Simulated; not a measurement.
# ZnO: what Al Kα photoemission sees of the valence band

Zincite (ZnO), hexagonal, space group P6₃mc (No. 186), with a = 3.249 Å and c = 5.206 Å. A PBE+U calculation by the program (a plane-wave cutoff of 1240 eV and 12 × 12 × 6 k-points); the density of states was taken on 18 × 18 × 10 k-points. An effective U acts on Zn d (6 eV). Each shell's density of states is weighted with its atomic cross section and broadened (Gaussian of 0.35 eV, Lorentzian of 0.1 eV growing by 0.05 eV per eV of depth).

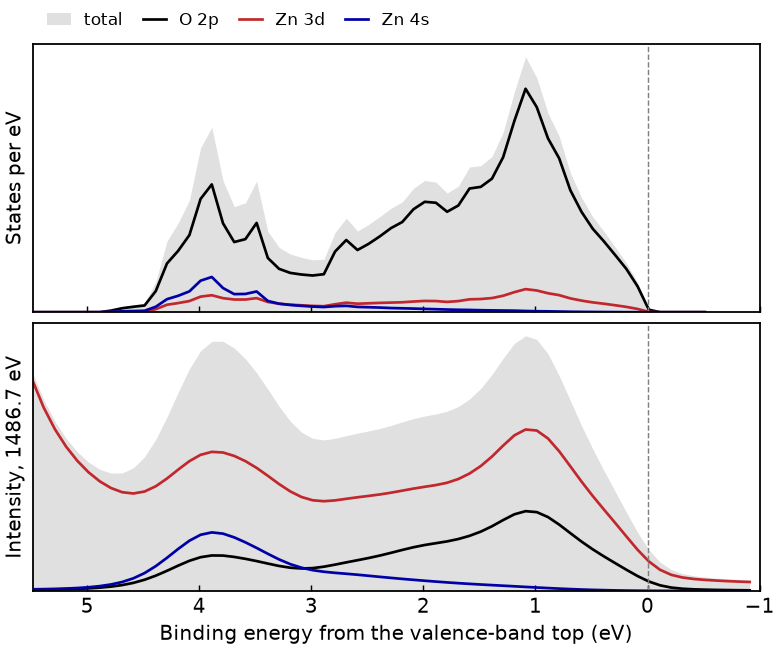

Of the filled states in the plot 80 % are O 2p, but they give 26 % of the intensity that these states yield at 1486.7 eV, since their cross section per electron is small. In the plot the spectrum peaks at 1.1 eV (Zn 3d, 63 %) and 3.8 eV (Zn 3d, 56 %). Other strong lines lie outside the plot: Zn 3d at 7.1 eV and O 2s at 16.9 eV. Measured levels of such inner shells lie deeper. With the lifetime broadening chosen here, their tails reach into the plot and count in the shares.

The levels are Kohn–Sham ones, so measured peaks can lie elsewhere, and satellites and background are missing.

The run (SCF and DOS, PBE+U, ZnO, 4 atoms, k-mesh 12×12×6, cutoff 1240 eV, dense mesh 18×18×10) took 47 s on 4 threads of AMD EPYC 7R43 (Zen 3), shared host.
